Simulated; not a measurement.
# BN: what strain does to the gap

BN (space group F4̄3m, No. 216), a = 3.607 Å. The crystal was stretched or squeezed along [110] and left free in the directions perpendicular to that; bands by Quantum ESPRESSO with PBEsol. The gap is that between the band edges, searched over the whole zone.

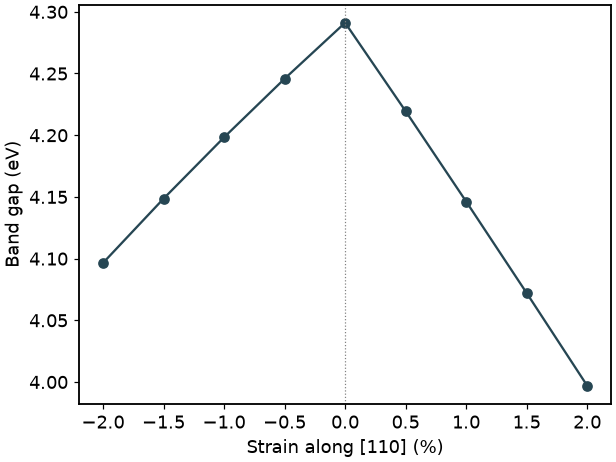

Strain of either sign narrows the gap from its 4.29 eV at rest: compression by 91 meV per percent, stretching by 143 meV per percent, taken from the steps next to rest. Such a kink is the mark of degenerate band edges: strain makes directions of the cubic crystal unequal, the levels or valleys part, and the one that moves into the gap sets it. Gaps from PBEsol tend to fall short of measured ones. BN usually takes another structure.

Values given without a source come from calculations.

Wall times in the study that this comes from, which may hold more runs than are used here (Quantum ESPRESSO's pw.x, PBEsol, BN, 2 atoms, cutoff 45 Ry), all on 3 MPI ranks of Intel Xeon at 2.80GHz (Skylake/Cascade Lake), shared host:

| run | k-mesh | dense mesh | runs | wall time |
| --- | --- | --- | --- | --- |
| SCF | 8×8×8 | – | 4 | 3.1 to 6.6 s each |
| cell relaxation | 8×8×8 | – | 1 | 9.4 s |
| relaxation of atoms | 8×8×8 | – | 19 | 5 to 9.3 s each |
| states at fixed density | 16×16×16 | 16×16×16 | 1 | 21 s |
| bands at fixed density | – | – | 36 | 2.7 to 11 s each |
| states at fixed density | 8×8×8 | 8×8×8 | 8 | 3.5 to 5.1 s each |

Each time is that of one step. Some steps read the files of earlier runs, which need not all be listed here.

[This study's Quantum ESPRESSO runs used version 7.5.]
